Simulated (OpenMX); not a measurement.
Consider Ti.

The calculation's input:

```
System.CurrrentDirectory             ./
System.Name                          Ti
DATA.PATH                            ./DFT_DATA13
level.of.stdout                      1
level.of.fileout                     1
Species.Number                       1
<Definition.of.Atomic.Species
  Ti  Ti7.0-s2p2d1           Ti_CA13
Definition.of.Atomic.Species>

Atoms.Number                         1
Atoms.SpeciesAndCoordinates.Unit     FRAC
<Atoms.SpeciesAndCoordinates
    1  Ti    0.0662630000   -0.0341420000    0.0283740000   6.000  6.000
Atoms.SpeciesAndCoordinates>

Atoms.UnitVectors.Unit               Ang
<Atoms.UnitVectors
    -0.0477210000    1.9953210000    2.0617230000
     2.0065430000   -0.0165610000    2.0305630000
     2.0187450000    1.9763620000   -0.0287630000
Atoms.UnitVectors>

scf.XcType                           LDA
scf.SpinPolarization                 off
scf.ElectronicTemperature            580.226
scf.energycutoff                     400.0
scf.maxIter                          100
scf.EigenvalueSolver                 band
scf.Kgrid                            11 11 11
scf.Mixing.Type                      rmm-diisk
scf.Init.Mixing.Weight               0.05
scf.Min.Mixing.Weight                0.001
scf.Max.Mixing.Weight                0.3
scf.Mixing.History                   25
scf.Mixing.StartPulay                8
scf.criterion                        1.0e-8
scf.stress.tensor                    on
MD.Type                              nomd
Voronoi.charge                       on
Energy.Decomposition                 on
```

Run with:

```sh
openmx Ti.dat -nt 1 > Ti.std
```

Below, planes, directions and counts refer to the conventional cell (a = 2.83 Å, b = 2.85 Å, c = 2.87 Å, α = 60.31°, β = 62.15°, γ = 60.60°).

Space group P-1; changed on purpose from its base cell (cell strained at random at fixed volume); computed pressure about −8 GPa in this cell.

Theory: Kohn-Sham DFT of a periodic cell, LDA, OpenMX 2013 LDA set in OpenMX.

Q: Predict the valence pseudo-density between the atoms.

A: Ti–Ti (2.83 Å): the density is about 0.18 e/Å³ at the midpoint.
Ti–Ti (2.87 Å): ρ is about 0.2 e/Å³ halfway.
Ti–Ti (2.94 Å): the density is about 0.19 e/Å³ at the midpoint.

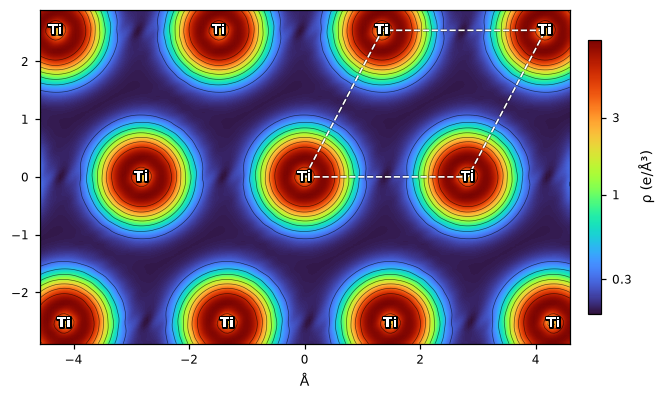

Computed valence pseudo-density on the (010) plane of the conventional cell. 

The density is the valence pseudo-density of a pseudopotential calculation; it isn't the true density close to the nuclei.

Timing: the OpenMX run behind this took 70 s on one thread of Arm Neoverse V1. The host was shared, so the time is rough.
